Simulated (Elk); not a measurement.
# Cost against accuracy in the optics of RbScS2, part 2 of 2

How far do the settings move the optical read-outs of RbScS2?

Elk 11.2.3 (patched build); DFT, LDA, all-electron APW+lo, Dirac cores, scalar-relativistic bands, independent-particle optical response without local fields.

So far. Step 7 (Functional PBE): ε∞ goes from 6.63 to 6.19, at about the same cost with the bands' step included (this step alone took 2.8 s, against 2.7 s). Step 8 (Ground state with TB-mBJ): With TB-mBJ the gap on the mesh is 2.57 eV, against 1.56 eV in the first ground state.

## (9) Functional TB-mBJ

The TB-mBJ potential is a meta-GGA potential fitted to gaps; it has no energy functional, so it serves for bands and spectra only.

This step: DFT, mBJ, all-electron APW+lo, Dirac cores, scalar-relativistic bands, independent-particle optical response without local fields (Elk 11.2.3 (patched build)).

Contents of elk.in:

```
tasks
  121

optcomp
  1 1
  3 3

xctype
  100 208 12

metagga
  .true.

nempty
  9

lorbcnd
  .true.

rgkmax
  7.0

swidth
  0.0055124

wplot
  400 100 0
  0.0 0.58799

sppath
  './'

avec
  3.618731042377 2.089275341441 14.271211693174
  -3.618731042377 2.089275341441 14.271211693174
  0.000000000000 -4.178550682883 14.271211693174

atoms
  3
  'Rb.in'
  1
  0.000000000000 0.000000000000 0.000000000000   0.000 0.000 0.000
  'Sc.in'
  1
  0.500000000000 0.500000000000 0.500000000000   0.000 0.000 0.000
  'S.in'
  2
  0.771890000000 0.771890000000 0.771890000000   0.000 0.000 0.000
  0.228110000000 0.228110000000 0.228110000000   0.000 0.000 0.000

ngridk
  8 8 8
```

Started as:

```console
> OMP_NUM_THREADS=4 elk
```

Output:

```text
┌─────────────────────────────────┐
│ Elk code version 11.2.3 started │
└─────────────────────────────────┘

Info(readinput): parameters set by metagga option
 lmaxi : 2
 gmaxvr :    16.00000000
 nrmtscf :    3.000000000
 msmgmt : 4
 epspot :    1000000.000
 epsengy :   0.1000000000E-05
 rminall :   0.1000000000E-04

┌────────────────────┐
│ Current task : 121 │
└────────────────────┘

Info(dielectric):
 dielectric tensor written to EPSILON_ij.OUT
 optical conductivity written to SIGMA_ij.OUT
 for components
  i = 1, j = 1
  i = 3, j = 3

┌──────────────────┐
│ Elk code stopped │
└──────────────────┘
```

Elapsed: 3.2 s, on 4 threads of Arm Neoverse V1, shared host; peak memory 0.14 GiB; 12 s of CPU time.

This step gave:

| Item | Value |
| --- | --- |
| electronic dielectric constant ε∞, mean over x, y and z (by symmetry where fewer were run) | 4.959 |

TB-mBJ gaps from this build of Elk lie 0.1 to 0.25 eV off published all-electron values in test cases.

The Im ε, E ∥ x has structure finer than the step of the table below, so its rows give means over 1 eV, whole bins alone (the curve runs from 0 to 16.0 eV). Peaks (eV: height): base run 2.7: 8.62, 5.0: 7.12, 7.3: 4.11; functional TB-mBJ 3.6: 5.87, 4.8: 8.54, 8.9: 3.64.

The runs together, line E ∥ x. The Im ε, E ∥ x by photon energy; means over each step:

```csv
photon energy (eV),base run,functional TB-mBJ
1,0.158,0.0542
2,1.67,0.179
3,6.80,2.00
4,5.42,4.70
5,6.67,7.06
6,5.21,4.47
7,3.37,2.07
8,3.12,1.97
9,2.79,3.12
10,2.46,2.92
11,2.00,2.46
12,1.77,2.07
13,1.47,1.64
14,1.56,1.32
15,1.49,0.937
```

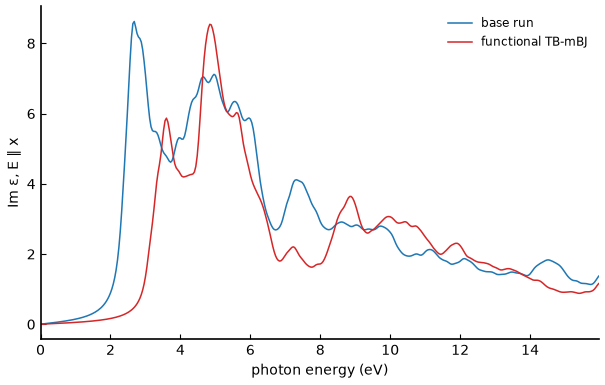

Im ε, E ∥ x, plotted against photon energy.

ε∞ goes from 6.63 to 4.96, at 3.8 times the base run's time with the bands' step included (this step alone took 3.2 s, against 2.7 s).

## (10) RPA with local fields, TB-mBJ

The induced potential is part of this response.

This step: DFT, mBJ, all-electron APW+lo, Dirac cores, scalar-relativistic bands, RPA, optical limit (Elk 11.2.3 (patched build)).

elk.in: that of step 9 with these lines changed.

```diff
@@ -1,3 +1,9 @@
 tasks
-  121
+  320
+
+fxctype
+  1
+
+gmaxrf
+  2.0
```

Started as:

```console
> OMP_NUM_THREADS=4 elk
```

Output:

```text
┌─────────────────────────────────┐
│ Elk code version 11.2.3 started │
└─────────────────────────────────┘

Info(readinput): parameters set by metagga option
 lmaxi : 2
 gmaxvr :    16.00000000
 nrmtscf :    3.000000000
 msmgmt : 4
 epspot :    1000000.000
 epsengy :   0.1000000000E-05
 rminall :   0.1000000000E-04

┌────────────────────┐
│ Current task : 320 │
└────────────────────┘
```

Elapsed: 11 min, on 4 threads; peak memory 0.4 GiB.

The run was cut off at its time limit.

## (11) Bootstrap kernel, TB-mBJ

This step: DFT, mBJ, all-electron APW+lo, Dirac cores, scalar-relativistic bands, linear-response TDDFT with the bootstrap kernel, optical limit (Elk 11.2.3 (patched build)).

elk.in: that of step 10 with these lines changed.

```diff
@@ -4,3 +4,3 @@
 fxctype
-  1
+  210
```

Started as:

```console
> OMP_NUM_THREADS=4 elk
```

Output:

```text
┌─────────────────────────────────┐
│ Elk code version 11.2.3 started │
└─────────────────────────────────┘

Info(readinput): parameters set by metagga option
 lmaxi : 2
 gmaxvr :    16.00000000
 nrmtscf :    3.000000000
 msmgmt : 4
 epspot :    1000000.000
 epsengy :   0.1000000000E-05
 rminall :   0.1000000000E-04

Info(elk): several copies of Elk may be running in this path
(this could be intentional, or result from a previous crash,
 or arise from an incorrect MPI compilation)

┌────────────────────┐
│ Current task : 320 │
└────────────────────┘
```

It took 11 min on 4 threads; peak memory 0.41 GiB.

The run was cut off at its time limit.

## (12) Cost and result

Missteps, static runs and runs along another axis are left out of this table.

Times include the step that made the bands; memory is that of the last step alone.

Times are for 4 threads of Arm Neoverse V1, shared host. The runs compared:

```csv
no.,run,"electronic dielectric constant ε∞, mean over x, y and z (by symmetry where fewer were run)",time,memory (GiB)
1,independent particles,6.629,42 s,0.07
2,RPA with local fields,5.628,11 min,0.37
3,bootstrap kernel,6.225,11 min,0.33
4,functional PBE,6.187,45 s,0.07
5,functional TB-mBJ,4.959,2.6 min,0.14
```

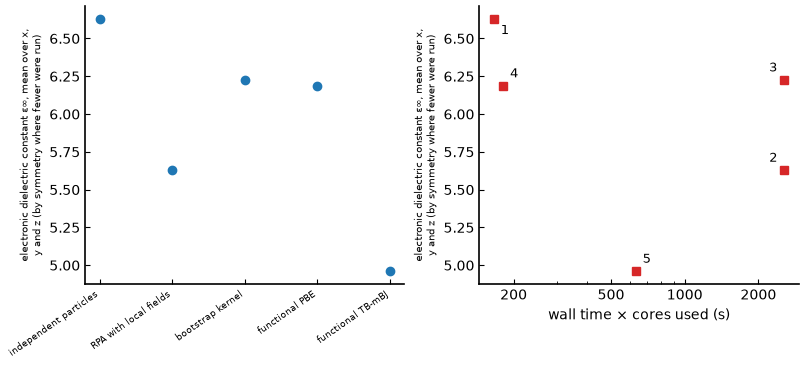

The series as plots; the last panel sets the first result against cost, with the runs numbered as in the table.

## (13) Summary of results

| Item | Value |
| --- | --- |
| electronic dielectric constant ε∞, mean over x, y and z (by symmetry where fewer were run) (independent particles) | 6.63 |

What this shows: ε∞ moves most in “functional TB-mBJ” (-25 %), “RPA with local fields” (-15 %) and “functional PBE” (-7 %). On the mesh the gap is 1.56 eV and the least direct gap 2.34 eV, so on this mesh the band edges lie at different points. With PBE the gap on the mesh is 1.74 eV, against 1.56 eV in the first ground state. With TB-mBJ the gap on the mesh is 2.57 eV, against 1.56 eV in the first ground state. Across the runs of step 12 the electronic dielectric constant ε∞, mean over x, y and z (by symmetry where fewer were run) runs from 4.96 (functional TB-mBJ) to 6.63 (independent particles), while the wall time spans a factor of 15. In the base spectrum excitons and phonon-assisted transitions are missing, and so are local fields; LDA gaps are as a rule too small, which pulls the onset down and ε∞ up. Long-range and bootstrap kernels model the attraction of electron and hole only roughly. In the base run the sum runs over mesh points 0.24 Å⁻¹ apart with no interpolation, so peaks are partly noise of the mesh and static values carry its error. Besides steps told in other documents, this task had 2 steps that ran out of time; those not told in a step above aren't shown.

[Machine, clock and banner lines and Python warnings are left out of the logs.]

[Logs are printed without paths, hosts, clocks, repeated set-up lines and the standing remarks that a program may print on its own settings, such as how far it seeks lower states.]

[Hosts, paths, dates, database ids (printed as entryN), source tags and the programs' standing remarks are cut or masked in the printed files.]
